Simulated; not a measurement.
# Sharvin conductance of Al (Fm-3m), part 2 of 2

Wanted: the ballistic conductance of Al (Fm-3m) along low-index directions, as a figure of merit for narrow wires.

unnamed code; plane-wave DFT, PBEsol, PAW files; ballistic transport by layer matching (Landauer), zero bias.

So far, lead conductance per cell (G₀): step 3 (current along the normal of (100)) 1.62.

### Step 5. Current along the normal of (111)

System of this step: Al. It takes space group Fm-3m (No. 225, cubic). The conventional cell has a = 4.050 Å, b = 4.050 Å, c = 4.050 Å, α = 90.00°, β = 90.00°, γ = 90.00°. Al has 12 Al at 2.86 Å nearest. built on the (1 1 1) plane.

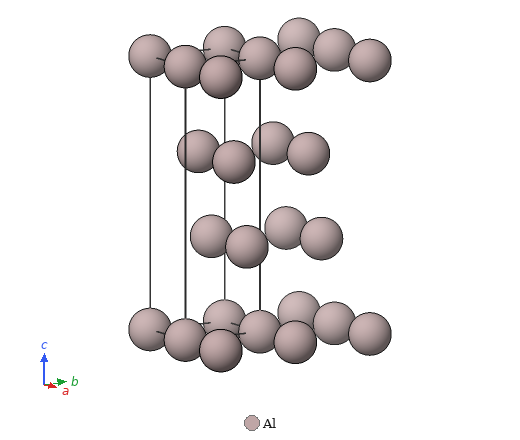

The cell of this step (aluminium light grey). 2×2×1 cells are drawn. Some periodic images of atoms are drawn too.

The input, input.yaml:

```yaml
crystal:
  lattice:
    - [2.8635066922, 0.0, 0.0]
    - [-1.4317533461, 2.4798695393, 0.0]
    - [0.0, 0.0, 7.0141302708]
  atoms:
    - { symbol: Al, position: [0.0, 0.0, 0.0] }
    - { symbol: Al, position: [0.3333333333, 0.6666666667, 0.3333333333] }
    - { symbol: Al, position: [0.6666666667, 0.3333333333, 0.6666666667] }
hamiltonian:
  xc: pbesol
scf:
  occupations: { method: fermi_dirac, width: 0.1 }
kpoints:
  mp_grid: { grid: [16, 16, 6] }
output:
  transmission:
    leads: [[0, 0]]
    kmesh: [34, 34]
    e_range: [-0.27, 0.27]
    de: 0.036
```

Command:

```bash
dft run input.yaml --threads 2 --pin off --max-ram 4096MiB --backend cpu --events-out ev --progress --plain --runs-dir out
```

Numbers of over 12 decimals in the logs are rounded to 6 here.

The log of the run:

```text
[...]
Crystal: 3 atoms, lattice volume = 49.808 Å³
Basis set: ecut = 420 eV, 995 PW (Γ)
Bands: 9, of which v1, the nominal top of the filled ones, is band 5 counted from 1 (4 counted from 0)
Symmetry: 36 space group operations
[...]
k-points: 162 of 1536
[...]
SCF iter   1: F=—  HF=-1573.664496 eV  |F-HF|=—  |Δ(HF+E_count)|=         —  Δρ=6.79e-4  dr2=9.74e-5  ethr=1.77e-3  ⟨swp⟩=5.7  Hψ=11469  notcnv=0
[...]
SCF iter   6: F=-1573.664565 eV  HF=-1573.664565 eV  |F-HF|=0.00e0  |Δ(HF+E_count)|=  4.75e-11  Δρ=1.56e-8  dr2=1.09e-13  ethr=1.66e-12  ⟨swp⟩=1.5  Hψ=4855  notcnv=0
SCF 1 converged in 6 iterations: F = -1573.664565 eV  dr2 = 1.09e-13
[...]
transmission: 108 of 1026 steps passed
transmission: 207 of 1026 steps passed
[...]
transmission: 1026 of 1026 steps passed
SCF converged after 6 iterations
Free energy (F): -1573.664565 eV
[...]
Internal energy: -1573.627684 eV  (E = F + TS)
E sigma→0 (E₀):  -1573.646125 eV
Entropy (-TS):   -0.036882 eV (-12.294 meV/atom)
Fermi energy:    7.832689 eV
[...]
--- Band table (eV; the first three rows and the last of 162) ---
[...]
--- Transmission ---
  basis      : 61 plane waves across, 9 finite elements along
  points     : 114, standing for a mesh of 34 x 34
[...]
crystal 0  : Al3, at the sites [0, 0], period 7.0141 Å: whole cells are its period
[...]
filled         : 4.0 meV over the level at which it is neutral
    channels       : 1.371107e0 a spin
[...]
slowest decay  : 0.0656 /Å at (0.2941, 0.2941)
```

The job ended after 32 s (2 threads of Arm Neoverse V2, shared host; peak memory 0.33 GiB).

Numbers from this step:

```
free energy                                : -1573.6646 eV
energy at zero smearing                    : -1573.6461 eV
Fermi energy                               : 7.833 eV
cell area                                  : 7.101 Å²
ballistic conductance of the lead          : 1.48e15 S/m²
estimated errors of the lead's conductance : 0, 3.1, 0.1 % (band edges, k-mesh, distance from neutral)
lead conductance per cell                  : 1.354 G₀
```

Per spin. Open channels, zone mean, lead against energy, zero at the Fermi level:

| energy (eV) | open channels, zone mean, lead |
| --- | --- |
| -0.270 | 1.27 |
| -0.234 | 1.29 |
| -0.198 | 1.31 |
| -0.162 | 1.30 |
| -0.126 | 1.30 |
| -0.090 | 1.29 |
| -0.054 | 1.34 |
| -0.018 | 1.34 |
| 0.018 | 1.37 |
| 0.054 | 1.36 |
| 0.090 | 1.39 |
| 0.126 | 1.43 |
| 0.162 | 1.40 |
| 0.198 | 1.41 |
| 0.234 | 1.41 |
| 0.270 | 1.45 |

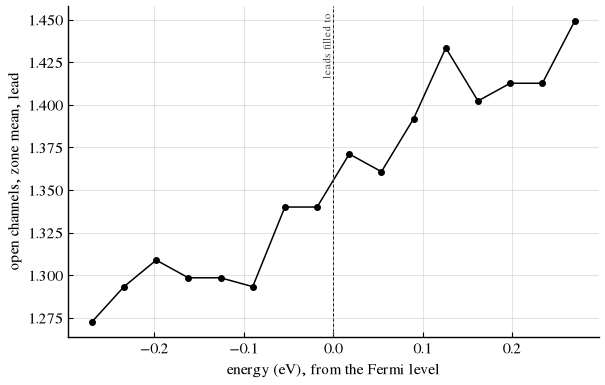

Open channels, zone mean, lead against energy.

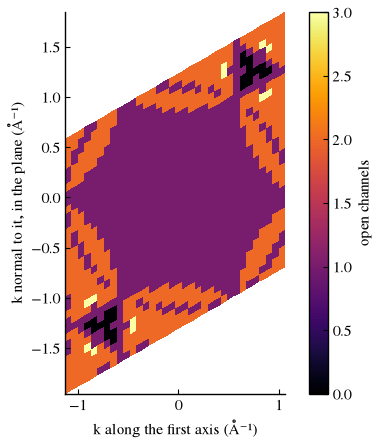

Open channels over k1 and k2. At -0.0180 eV from the Fermi level (the log's summary may quote the solved energy on the other side of it).

The ballistic conductance of the lead is 1.5e15 S/m², 0.35 % over the 1.5e15 S/m² of the last finished run, within the error estimates, leads' steps apart, of 5.7 and 3.1 %.

### Step 6. Current along the normal of (211)

System of this step: Al. It takes space group Fm-3m (No. 225, cubic). Conventional cell: a = 4.050 Å, b = 4.050 Å, c = 4.050 Å, α = 90.00°, β = 90.00°, γ = 90.00°. Al has 12 Al at 2.86 Å nearest. built on the (2 1 1) plane.

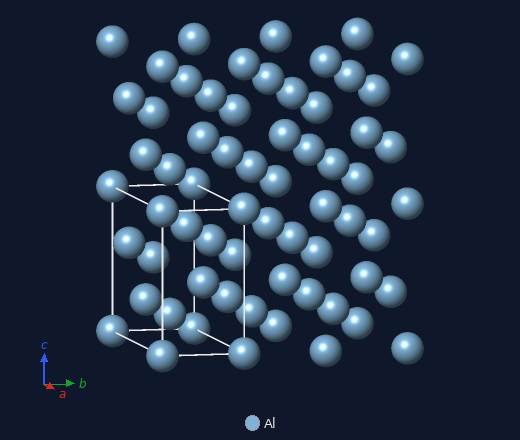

The cell of this step (aluminium light blue). 1×3×2 cells are drawn. Some periodic images of atoms are drawn too.

The input, input.yaml:

```yaml
crystal:
  lattice:
    - [7.0141302708, 0.0, 0.0]
    - [0.0, 2.8635066922, 0.0]
    - [0.0, 0.0, 4.9597390786]
  atoms:
    - { symbol: Al, position: [0.0, 0.0, 0.0] }
    - { symbol: Al, position: [0.3333333333, 0.5, 0.1666666667] }
    - { symbol: Al, position: [0.6666666667, 0.0, 0.3333333333] }
    - { symbol: Al, position: [0.0, 0.5, 0.5] }
    - { symbol: Al, position: [0.3333333333, 0.0, 0.6666666667] }
    - { symbol: Al, position: [0.6666666667, 0.5, 0.8333333333] }
hamiltonian:
  xc: pbesol
scf:
  occupations: { method: fermi_dirac, width: 0.1 }
kpoints:
  mp_grid: { grid: [6, 14, 8] }
output:
  transmission:
    leads: [[0, 0]]
    kmesh: [12, 28]
    e_range: [-0.27, 0.27]
    de: 0.036
```

The log of the run:

```text
[...]
Crystal: 6 atoms, lattice volume = 99.616 Å³
Basis set: ecut = 420 eV, 1963 PW (Γ)
Bands: 15, of which v1, the nominal top of the filled ones, is band 9 counted from 1 (8 counted from 0)
Symmetry: 24 space group operations
[...]
k-points: 208 of 672
[...]
SCF iter   1: F=—  HF=-3147.310919 eV  |F-HF|=—  |Δ(HF+E_count)|=         —  Δρ=6.76e-4  dr2=1.91e-4  ethr=1.77e-3  ⟨swp⟩=6.4  Hψ=20172  notcnv=0  defer=2
[...]
SCF iter   6: F=-3147.311083 eV  HF=-3147.311083 eV  |F-HF|=1.09e-11  |Δ(HF+E_count)|=  6.67e-10  Δρ=1.82e-7  dr2=3.08e-11  ethr=7.21e-12  ⟨swp⟩=2.0  Hψ=8444  notcnv=0
SCF 1 converged in 6 iterations: F = -3147.311083 eV  dr2 = 3.08e-11
[...]
transmission: 77 of 735 steps passed
transmission: 147 of 735 steps passed
[...]
transmission: 735 of 735 steps passed
SCF converged after 6 iterations
Free energy (F): -3147.311083 eV
[...]
Internal energy: -3147.229934 eV  (E = F + TS)
E sigma→0 (E₀):  -3147.270509 eV
Entropy (-TS):   -0.081149 eV (-13.525 meV/atom)
Fermi energy:    7.828886 eV
[...]
--- Band table (eV; the first three rows and the last of 208) ---
  k-point 0: bands = [... 5 lower, 4.9208, 5.4960, 5.4960, 6.2111, 8.3094, 8.3094, 13.0506, 13.3754, ... 2 higher]
  k-point 1: bands = [... 5 lower, 4.0790, 4.2724, 6.9910, 7.2196, 8.3925, 8.3935, 12.2145, 12.7295, ... 2 higher]
  k-point 2: bands = [... 5 lower, 2.9872, 5.8283, 8.6339, 8.6459, 8.6459, 8.8271, 11.2619, 11.6413, ... 2 higher]
  k-point 207: bands = [... 5 lower, 3.3270, 3.4523, 3.4523, 8.8448, 8.8448, 8.8448, 8.8448, 9.3072, ... 2 higher]
--- Transmission ---
  basis      : 175 plane waves across, 7 finite elements along
  points     : 105, standing for a mesh of 12 x 28
[...]
crystal 0  : Al6, at the sites [0, 0], period 4.9597 Å: whole cells are its period
[...]
filled         : 7.2 meV over the level at which it is neutral
    channels       : 3.961310e0 a spin
[...]
```

Run time: 6.8 min. Hardware: 2 threads; peak memory 0.5 GiB.

This step gave:

| Property | Result |
| --- | --- |
| free energy | -3147.3111 eV |
| energy at zero smearing | -3147.2705 eV |
| Fermi energy | 7.829 eV |
| cell area | 20.09 Å² |
| ballistic conductance of the lead | 1.51e15 S/m² |
| estimated errors of the lead's conductance | 0, 3.8, 0.2 % (band edges, k-mesh, distance from neutral) |
| lead conductance per cell | 3.918 G₀ |

Per spin. The open channels, zone mean, lead by energy, zero at the Fermi level:

| energy (eV) | open channels, zone mean, lead |
| --- | --- |
| -0.270 | 3.70 |
| -0.234 | 3.74 |
| -0.198 | 3.76 |
| -0.162 | 3.77 |
| -0.126 | 3.78 |
| -0.090 | 3.82 |
| -0.054 | 3.87 |
| -0.018 | 3.90 |
| 0.018 | 3.96 |
| 0.054 | 3.93 |
| 0.090 | 3.93 |
| 0.126 | 3.96 |
| 0.162 | 4.00 |
| 0.198 | 4.01 |
| 0.234 | 4.05 |
| 0.270 | 4.07 |

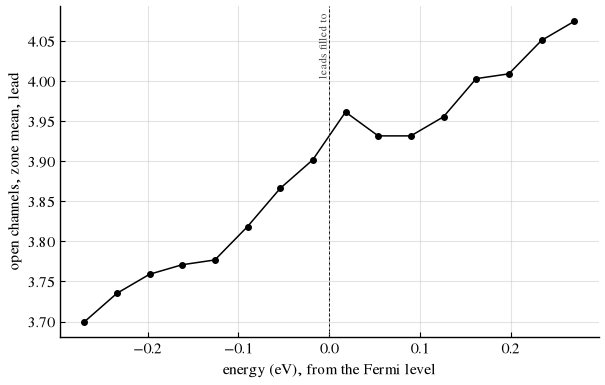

Open channels, zone mean, lead against energy.

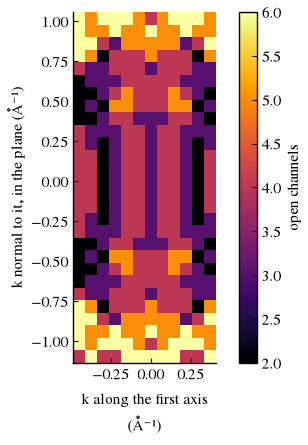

Open channels over k1 and k2. At -0.0180 eV from the Fermi level (the log's summary may quote the solved energy on the other side of it).

K parallel (0, 0); listed up to 1.5 Å⁻¹. Table of Im kz of the slowest decaying states by energy, zero at the Fermi level:

| energy (eV) | decay 1 (Å⁻¹) | decay 2 (Å⁻¹) | decay 3 (Å⁻¹) |
| --- | --- | --- | --- |
| -0.270 | 0.470 | 1.36 | 1.37 |
| -0.234 | 0.459 | 1.36 | 1.37 |
| -0.198 | 0.447 | 1.35 | 1.36 |
| -0.162 | 0.435 | 1.35 | 1.36 |
| -0.126 | 0.423 | 1.34 | 1.36 |
| -0.090 | 0.410 | 1.34 | 1.35 |
| -0.054 | 0.397 | 1.34 | 1.35 |
| -0.018 | 0.384 | 1.33 | 1.35 |
| 0.018 | 0.370 | 1.33 | 1.34 |
| 0.054 | 0.355 | 1.32 | 1.34 |
| 0.090 | 0.340 | 1.32 | 1.34 |
| 0.126 | 0.324 | 1.31 | 1.33 |
| 0.162 | 0.307 | 1.31 | 1.33 |
| 0.198 | 0.290 | 1.30 | 1.33 |
| 0.234 | 0.271 | 1.30 | 1.33 |
| 0.270 | 0.250 | 1.30 | 1.32 |

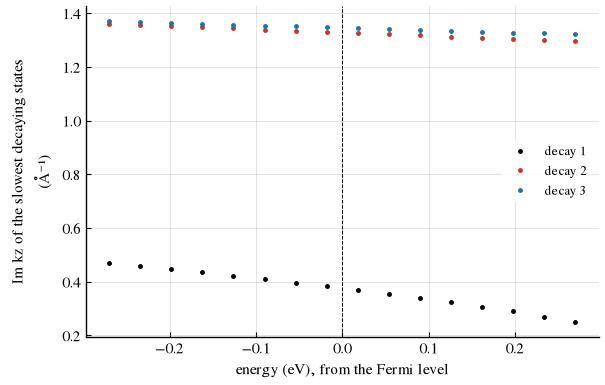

Im kz of the slowest decaying states against energy.

The ballistic conductance of the lead is 1.5e15 S/m², 2.3 % over the 1.5e15 S/m² of the last finished run, within the error estimates, leads' steps apart, of 3.1 and 3.8 %.

### Step 7. Figures of merit

This step: plane-wave DFT, PBEsol, PAW files; ballistic transport by layer matching (Landauer), zero bias; Drude sums at 300 K from the states by energy.

This step gave:

```
neutral level                                   : 0.01762 eV from the run's Fermi level
DOS at the Fermi level                          : 0.4109 states/eV a cell
DOS at the Fermi level per atom                 : 0.4109 states/eV an atom
plasma energies                                 : 12.46, 12.46, 12.46 eV
r.m.s. Fermi speed                              : 1549646 m/s
resistivity × relaxation time, principal values : 3.15e-22, 3.15e-22, 3.15e-22 Ω m s
resistivity × relaxation time                   : 3.15e-22 Ω m s
```

Conductivity over relaxation time, 300 K, Cartesian axes of the cell (S/(m s)):

```
3173799999999999737856                    606                    606
                   606 3173799999999999737856                   -606
                   606                   -606 3173799999999999737856
```

The density of states, thermal kernel of 300 K by energy, zero at the neutral level; read off at these points:

| energy (eV) | density of states, thermal kernel of 300 K (states/eV a cell) |
| --- | --- |
| -1.40 | 0.371 |
| -1.20 | 0.381 |
| -1.00 | 0.393 |
| -0.85 | 0.404 |
| -0.80 | 0.400 |
| -0.60 | 0.381 |
| -0.40 | 0.383 |
| -0.20 | 0.393 |
| 0.00 | 0.411 |
| 0.20 | 0.420 |
| 0.40 | 0.423 |
| 0.60 | 0.423 |
| 0.80 | 0.423 |
| 1.00 | 0.422 |
| 1.20 | 0.429 |
| 1.40 | 0.435 |

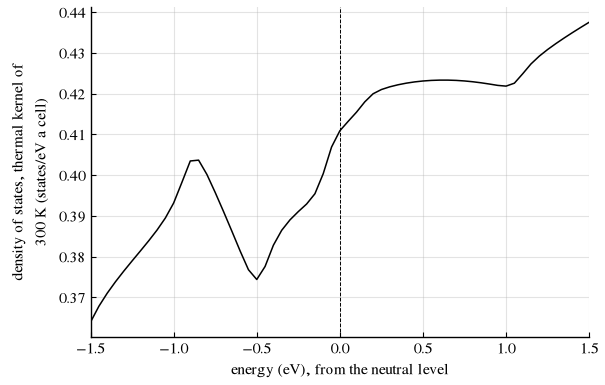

Density of states, thermal kernel of 300 K, plotted against energy.

Squared plasma energy, xx = yy = zz against chemical potential, zero at the neutral level:

| chemical potential (eV) | squared plasma energy, xx = yy = zz (eV²) |
| --- | --- |
| -1.4 | 134 |
| -1.2 | 139 |
| -1.0 | 144 |
| -0.8 | 148 |
| -0.6 | 148 |
| -0.4 | 147 |
| -0.2 | 149 |
| 0.0 | 155 |
| 0.2 | 163 |
| 0.4 | 170 |
| 0.6 | 175 |
| 0.8 | 180 |
| 1.0 | 185 |
| 1.2 | 189 |
| 1.4 | 194 |

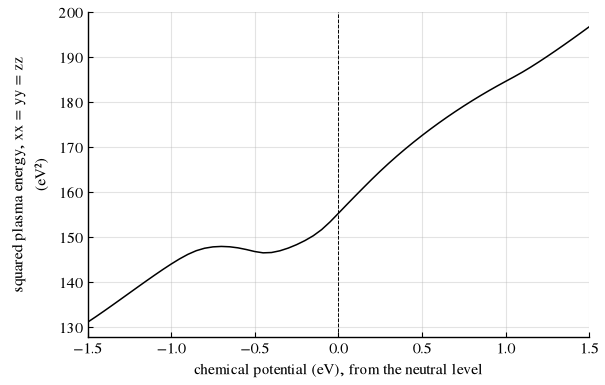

Squared plasma energy, xx = yy = zz, plotted against chemical potential.

The last column is rho x lambda for a spherical Fermi surface alone. Sharvin, by row:

| run | G per area (S/m²) | 0.75 / (G per area) (Ω m²) |
| --- | --- | --- |
| hkl100 | 1.53e15 | 4.89e-16 |
| hkl110 | 1.47e15 | 5.09e-16 |
| hkl111 | 1.48e15 | 5.08e-16 |
| hkl211 | 1.51e15 | 4.96e-16 |

### Step 8. Results

| Quantity | Value |
| --- | --- |
| Sharvin conductance along the normal of (100) | 1.5e15 S/m² |
| Sharvin conductance along the normal of (110) | 1.5e15 S/m² |
| Sharvin conductance along the normal of (111) | 1.5e15 S/m² |
| Sharvin conductance along the normal of (211) | 1.5e15 S/m² |
| DOS at the Fermi level per atom | 0.411 states/eV an atom |
| r.m.s. Fermi speed | 1.5e6 m/s |
| resistivity × relaxation time | 3.2e-22 Ω m s |

**Reading.** Al (Fm-3m) conducts ballistically at 1.5 to 1.5×10¹⁵ S/m², above copper's free-electron value, G0 k_F²/4π = 1.14×10¹⁵ S/m² for k_F = 1.36 Å⁻¹. The mean over these directions is 1.5×10¹⁵ S/m²; for a spherical Fermi surface 3/(4 G/A) would give ρλ = 5.0×10⁻¹⁶ Ω m², and narrow wires want a small ρλ. The best direction conducts 4.2 % more than the worst; with an error estimate of up to 5.7 % on each value, that isn't resolved. With the measured resistivity, 2.733 µΩ cm at 300 K (CRC Handbook of Chemistry and Physics, 84th ed., 2003, Electrical Resistivity of Pure Metals), ρτ gives a relaxation time of 12 fs and a mean free path near 18 nm. A ballistic conductance counts channels; it says nothing of how often electrons scatter. 1 further run is left out: refused by the program, or repeats without effect or without named leads.

[Logs are printed without paths, hosts, clocks, repeated set-up lines and the standing remarks that a program may print on its own settings, such as how far it seeks lower states.]

[Hosts, paths, dates, database ids (printed as entryN), source tags and the programs' standing remarks are cut or masked in the printed files.]
